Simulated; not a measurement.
**Run report: LuTlSe2, single-point calculation**

- system: LuTlSe2 (R-3m, 4 atoms in the cell)
- method: DFT, r2SCAN, PAW with the program's default frozen-core files, scalar-relativistic; levels at fixed fractional wave vectors of a strained or displaced cell, no spin polarisation

The structure derives from a Materials Project entry. It belongs to a series of runs on one base structure; here: under -2 GPa.

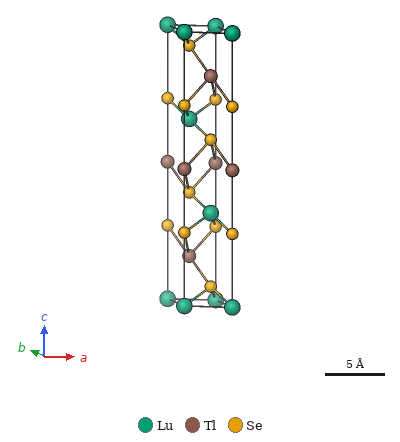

Fig. 1: The structure (ball-and-stick view of the cell 3 times as large as that of the calculation, set on its symmetry axes, seen slightly off an axis). Near neighbours in the crystal (not all of them lie inside the picture): Lu has 6 Se at 2.85 Å; Tl has 6 Se at 3.39 Å; Se has 3 Lu at 2.85 Å and 3 Tl at 3.39 Å.

Key numbers

- outcome: converged
- space group (tolerance 0.01 Å): R-3m (166)
- electrons treated: 70
- free energy: −37164.7072 eV
- Fermi energy: 8.673 eV
- gap on the k-point mesh: 1.34 eV
- pressure: −1.99 GPa
- largest force (length of the vector): under 0.001 eV/Å
- hardware: 1 thread of Intel Xeon (Sapphire Rapids), 64 GiB of memory available, shared host
- wall time: 24 s
- peak memory: 0.81 GiB

Notes

Spin–orbit coupling is left out, which matters for Tl.

The input
```yaml
crystal:
  lattice:
    - [2.07535028633, 1.19820404648, 7.88631718354]
    - [-2.07535028633, 1.19820404648, 7.88631718354]
    - [0.0, -2.39640809296, 7.88631718354]
  atoms:
    - { symbol: Lu, position: [0.0, 0.0, 0.0] }
    - { symbol: Tl, position: [0.5, 0.5, 0.5] }
    - { symbol: Se, position: [0.732006876089, 0.732006876089, 0.732006876089] }
    - { symbol: Se, position: [0.267993123911, 0.267993123911, 0.267993123911] }
kpoints:
  mp_grid: { grid: [6, 6, 6] }
scf:
  occupations: { method: fixed }
  convergence: { dr2_threshold: 1.0e-10 }
hamiltonian:
  xc: r2scan
  pseudopotentials: { kind: paw }
output:
  forces: true
  stress: true
  eigenstates:
    kpoints:
      - [0.0, 0.0, 0.0]
      - [0.0, 0.5, 0.5]
      - [0.5, 0.0, 0.5]
      - [0.5, 0.5, 0.0]
      - [0.5, 0.5, 0.5]
      - [-0.5, 0.0, 0.0]
      - [0.0, -0.5, 0.0]
      - [0.0, 0.0, -0.5]
  eigenvalues: true
```

Launch command:
```bash
dft run input.yaml --threads 1 --pin off --max-ram 3072MiB --backend cpu --events-out ev --progress --plain --runs-dir out
```

Log
```
basis.fft_grid_basis auto: the FFT boxes are laid along the combinations [[1, 0, -1], [0, 1, -1], [0, 0, 1]] of the cell's own vectors, 4.151, 4.151 and 8.242 Å long. The dense box has 32×32×64 points. Along the cell's own vectors, as sized, it would have 64×64×64, 4.00 times as many. Of the 12 symmetry operations that the crystal satisfies within crystal.symmetry.tolerance (time reversal apart; of a slab, those that keep its plane) the dense box along the cell's own vectors carries 12, and the one as laid loses 8 of those. basis.fft_grid_basis: typed keeps the cell's own vectors: state it where this run's energies or levels are differenced outside the engine with another run's, or held beside a run that keeps those vectors.
Engine: dft, x86_64-unknown-linux-gnu
Pseudopotentials: kind: paw
Pseudopotential: Lu, paw, valence charge 25, recommended cutoff 500 eV (meta_gga), Lu.paw
Pseudopotential: Tl, paw, valence charge 13, recommended cutoff 500 eV (meta_gga), Tl.paw
Pseudopotential: Se, paw, valence charge 16, recommended cutoff 500 eV (meta_gga), Se.paw
Functional definition: r2SCAN
  parameter k0 = 0.174
  parameter k1 = 0.065
  parameter a1 = 4.9479
  exchange = r2scan_x(k0 = k0, k1 = k1, a1 = a1)
  correlation = r2scan_c
Crystal: 4 atoms, lattice volume = 117.665 Å³
Basis set: ecut = 500 eV, 2981 PW (Γ), FFT grids on a1−a3, a2−a3, a3, exchange–correlation on 128×128×256 points (64 copies of the dense FFT grid, shifted against one another)
Bands: 42, of which v1, the nominal top of the filled ones, is band 35 counted from 1 (34 counted from 0)
Symmetry: 12 space group operations
Space group: R-3m (ITA 166), of the structure as read, at distance tolerance 4.9e-5 Å
k-points: 32 of 216
Non-local potential: Lu, projectors of the file, l = 0: 3, l = 1: 2, l = 2: 2, l = 3: 3
Non-local potential: Tl, projectors of the file, l = 0: 2, l = 1: 2, l = 2: 2, l = 3: 1
Non-local potential: Se, projectors of the file, l = 0: 2, l = 1: 2, l = 2: 3, l = 3: 1
PAW form: soft (Blöchl's): semilocal exchange-correlation on the pseudo side does not see the compensation charge
PAW frozen core: Lu, regenerated for the run's functional (the file was generated under x = pbe(κ = 0.804, μ = 0.2195149727645171), c = pbe(β = 0.06672455060314922))
PAW frozen core: Tl, regenerated for the run's functional (the file was generated under x = pbe(κ = 0.804, μ = 0.2195149727645171), c = pbe(β = 0.06672455060314922))
PAW frozen core: Se, regenerated for the run's functional (the file was generated under x = pbe(κ = 0.804, μ = 0.2195149727645171), c = pbe(β = 0.06672455060314922))
PAW one-centre angular grid: Lu, 974 points (default); XC on 160 Gauss nodes
PAW one-centre angular grid: Tl, 590 points (default); XC on 160 Gauss nodes
PAW one-centre angular grid: Se, 590 points (default); XC on 160 Gauss nodes
Initial density: superposition of atomic densities (neutral atoms: chi_scale 0, normalization atom), corrected by the library's trained network
Initial wavefunctions: pseudopotential atomic-orbital guess
Functional: x = r2scan, c = r2scan; τ floored in thin density (d = 2e-4 eV/Å³)
SCF iter   1: F=—  HF=-37164.723161 eV  |F-HF|=—  |Δ(HF+E_count)|=         —  Δρ=6.80e-3  dr2=5.19e-2  dr2_τ=2.23e-2  ethr=1.77e-3  ⟨swp⟩=5.0  Hψ=4831  notcnv=0  defer=90
preconditioner: auto → Resta (q_TF=auto, 2.502 Å⁻¹)  ε∞=5.3  [insulator: Δε(μ)=1.400 eV  Ē_g=10.681 eV  n_scr=30 (ndim 8)  ℏωp=22.2 eV  f_vac=0.060  ε∞_Penn≈5.3]
SCF iter   2: F=—  HF=-37164.717677 eV  |F-HF|=—  |Δ(HF+E_count)|=   5.48e-3  Δρ=4.07e-3  dr2=1.82e-2  dr2_τ=3.19e-3  ethr=7.42e-5  ⟨swp⟩=3.8  Hψ=4007  notcnv=0  defer=157
SCF iter   3: F=—  HF=-37164.707422 eV  |F-HF|=—  |Δ(HF+E_count)|=   1.03e-2  Δρ=2.18e-3  dr2=5.90e-3  dr2_τ=2.68e-4  ethr=2.61e-5  ⟨swp⟩=3.8  Hψ=2994  notcnv=0  defer=158
SCF iter   4: F=—  HF=-37164.706978 eV  |F-HF|=—  |Δ(HF+E_count)|=   4.44e-4  Δρ=7.14e-4  dr2=6.39e-4  dr2_τ=3.01e-5  ethr=8.43e-6  ⟨swp⟩=2.0  Hψ=2293  notcnv=0  defer=158
SCF iter   5: F=—  HF=-37164.707086 eV  |F-HF|=—  |Δ(HF+E_count)|=   1.08e-4  Δρ=2.21e-4  dr2=3.71e-5  dr2_τ=3.24e-6  ethr=9.13e-7  ⟨swp⟩=2.0  Hψ=2289  notcnv=0  defer=158
SCF iter   6: F=—  HF=-37164.707109 eV  |F-HF|=—  |Δ(HF+E_count)|=   2.37e-5  Δρ=6.08e-5  dr2=4.09e-6  dr2_τ=2.07e-7  ethr=5.31e-8  ⟨swp⟩=2.0  Hψ=2395  notcnv=0  defer=156
SCF iter   7: F=—  HF=-37164.707238 eV  |F-HF|=—  |Δ(HF+E_count)|=   1.29e-4  Δρ=1.24e-5  dr2=2.31e-7  dr2_τ=9.60e-9  ethr=5.84e-9  ⟨swp⟩=2.0  Hψ=2210  notcnv=0  defer=134
SCF iter   8: F=—  HF=-37164.707238 eV  |F-HF|=—  |Δ(HF+E_count)|=   8.28e-8  Δρ=3.20e-6  dr2=1.85e-8  dr2_τ=4.92e-10  ethr=3.31e-10  ⟨swp⟩=2.1  Hψ=2444  notcnv=0  defer=135
SCF iter   9: F=—  HF=-37164.707238 eV  |F-HF|=—  |Δ(HF+E_count)|=   8.05e-9  Δρ=8.80e-7  dr2=1.42e-9  dr2_τ=3.87e-11  ethr=2.64e-11  ⟨swp⟩=2.0  Hψ=2418  notcnv=0  defer=135
SCF iter  10: F=—  HF=-37164.707238 eV  |F-HF|=—  |Δ(HF+E_count)|=  5.38e-10  Δρ=1.91e-7  dr2=5.69e-11  dr2_τ=9.44e-12  ethr=1.00e-12  ⟨swp⟩=12.0  Hψ=9928  notcnv=0
SCF iter  11: F=-37164.707238 eV  HF=-37164.707238 eV  |F-HF|=1.46e-11  |Δ(HF+E_count)|=    0.00e0  Δρ=9.89e-8  dr2=1.58e-11  dr2_τ=5.25e-13  ethr=1.00e-12  ⟨swp⟩=5.0  Hψ=5690  notcnv=0
SCF 1 converged in 11 iterations: F = -37164.707238 eV  dr2 = 1.58e-11
  greatest PAW one-centre occupation: 1.000 electrons in one spin orbital (limit 2), on the Se atom at site 3 (counted from 0), in its partial waves of l = 2
```

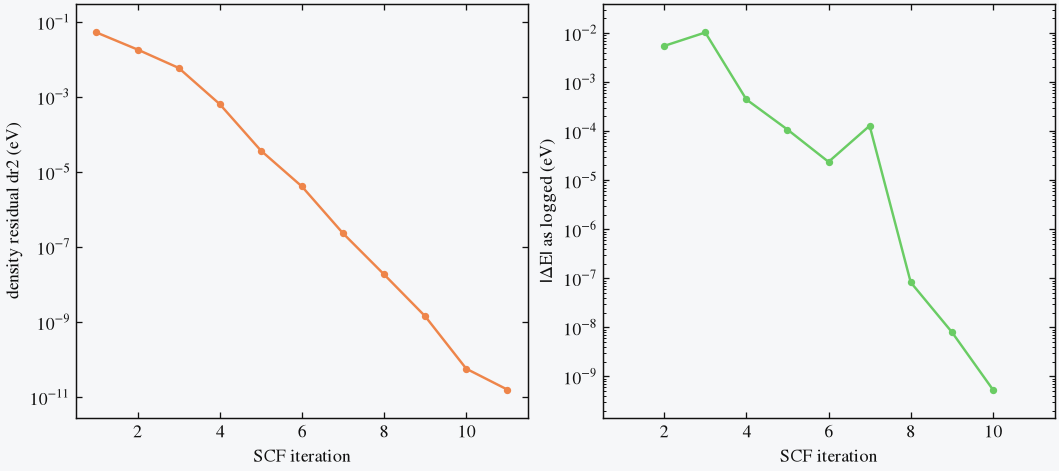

Fig. 2: Convergence of the self-consistent field: density residual dr2 and size of the energy change against the SCF iteration. The residual falls at every step.

```
NSCF: frozen V_eff on 8 k-points
SCF converged after 11 iterations
Free energy (F): -37164.707238 eV
Harris-Foulkes:  -37164.707238 eV  (|F-HF|=1.46e-11)
Internal energy: -37164.707238 eV  (E = F + TS)
E sigma→0 (E₀):  -37164.707238 eV
Fermi energy:    8.672948 eV
--- Per-component energies (eV) ---
  E_band       = -910.889938
  E_kinetic    = 987.564742
  E_local      = -14849.181849  (includes V_loc(G=0)·N_el)
  E_nonlocal   = -303.979662
  E_hartree    = 6687.250613
  E_xc         = -631.412437
  E_vxc        = -661.866364  (∫ρ·V_xc dr)
  E_paw        = -21421.620210  (= ΣΔE_a)
  E_vpaw       = 503.814561  (= ΣTr[D̂ρ^β])
  E_aug_tail   = -0.000390  (compensation charges beyond the density's cutoff)
  E_vtau       = 38.258068  (kinetic-family band-sum trace: ∫τ·v_τ [+ j·A + Jᵃ·Aᵃ] dr)
  E_ewald      = -7631.515787
  E_core_change = -1.812256  (= ΣΔE_core)
  E_smearing   = -0.000000  (= −TS)
  E_closure    = -0.000000  (closes the sum)
  Σ components = -37164.707238   (vs F -37164.707238, Δ=0.00e0)
--- Forces (eV/Å), atoms counted from 1 ---
  atom   1  Lu     0.00000000     0.00000000    -0.00000000
  atom   2  Tl    -0.00000000     0.00000000     0.00000000
  atom   3  Se     0.00000000     0.00000000    -0.00015379
  atom   4  Se     0.00000000    -0.00000000     0.00015379
  max |Σ_I F_I| component: 1.16e-18 eV/Å
--- Stress (GPa, compression-positive) ---
       -1.994317       0.000000       0.000000
        0.000000      -1.994317       0.000000
        0.000000       0.000000      -1.979562
  P = ⅓ Tr σ = -1.9894 GPa (-19.894 kbar)
--- Band table (eV; the first three rows and the last of 32) ---
  k-point 0: bands = ["-49.3495", "-38.9818", "-38.9818", "-38.9817", "-38.9817", "-38.9808", "-38.9808", "-38.9698", "-38.9698", "-38.9698", "-38.9698", "-19.3938", "-19.3215", "-19.3215", "-4.7376", "-3.9330", "-3.0448", "-3.0448", "-2.9819", "-2.9280", "-2.9280", "1.8742", "3.5239", "3.5239", "3.5267", "3.5510", "3.5631", "3.5631", "3.5844", "6.0762", "6.2439", "6.2439", "6.8134", "7.7735", "7.7735", "11.5810", "11.5810", "11.6131", "12.3208", "14.0627", "14.0627", "14.1399"]
  k-point 1: bands = ["-49.3492", "-38.9819", "-38.9818", "-38.9817", "-38.9817", "-38.9808", "-38.9808", "-38.9698", "-38.9698", "-38.9698", "-38.9697", "-19.3895", "-19.3402", "-19.3255", "-4.5668", "-3.9567", "-3.0451", "-3.0193", "-2.9641", "-2.9322", "-2.9084", "2.1456", "3.5252", "3.5297", "3.5371", "3.5533", "3.5615", "3.5625", "3.5765", "5.4860", "5.7491", "6.2860", "7.2292", "7.4465", "7.4569", "11.2530", "11.7615", "12.0618", "12.4008", "12.6026", "13.2871", "14.7070"]
  k-point 2: bands = ["-49.3485", "-38.9819", "-38.9818", "-38.9816", "-38.9816", "-38.9807", "-38.9807", "-38.9698", "-38.9697", "-38.9697", "-38.9696", "-19.3828", "-19.3755", "-19.3335", "-4.2111", "-3.9760", "-3.0570", "-2.9677", "-2.9404", "-2.9352", "-2.8637", "2.7381", "3.5389", "3.5389", "3.5451", "3.5596", "3.5608", "3.5661", "3.5662", "4.7137", "5.2706", "6.3084", "6.4998", "7.0291", "7.3844", "10.8173", "11.1523", "12.0819", "12.6072", "12.9246", "13.0496", "14.4711"]
  k-point 31: bands = ["-49.3495", "-38.9818", "-38.9818", "-38.9817", "-38.9817", "-38.9808", "-38.9808", "-38.9698", "-38.9698", "-38.9698", "-38.9698", "-19.3938", "-19.3215", "-19.3215", "-4.6578", "-4.0530", "-3.0447", "-3.0447", "-2.9783", "-2.9280", "-2.9280", "2.2461", "3.5242", "3.5242", "3.5509", "3.5631", "3.5631", "3.5844", "3.5910", "4.5491", "6.2157", "6.2157", "7.8306", "7.8306", "8.6729", "11.0088", "11.5549", "11.5549", "12.1884", "13.3465", "13.3465", "13.4564"]
```

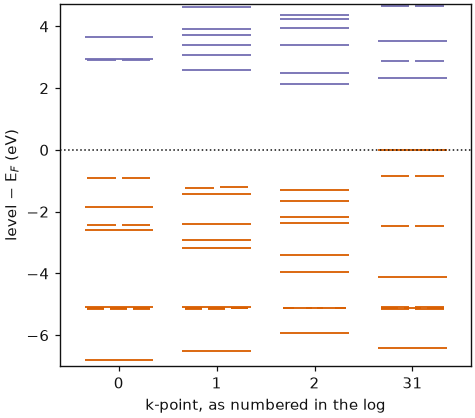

Fig. 3: Kohn–Sham levels near the Fermi level (dotted) at the few k-points that the log prints; levels within 0.02 eV of each other stand side by side. Among these points the highest filled and lowest empty levels are 2.14 eV apart; the gap on the full mesh, 1.34 eV, has an edge at a point that isn't printed.
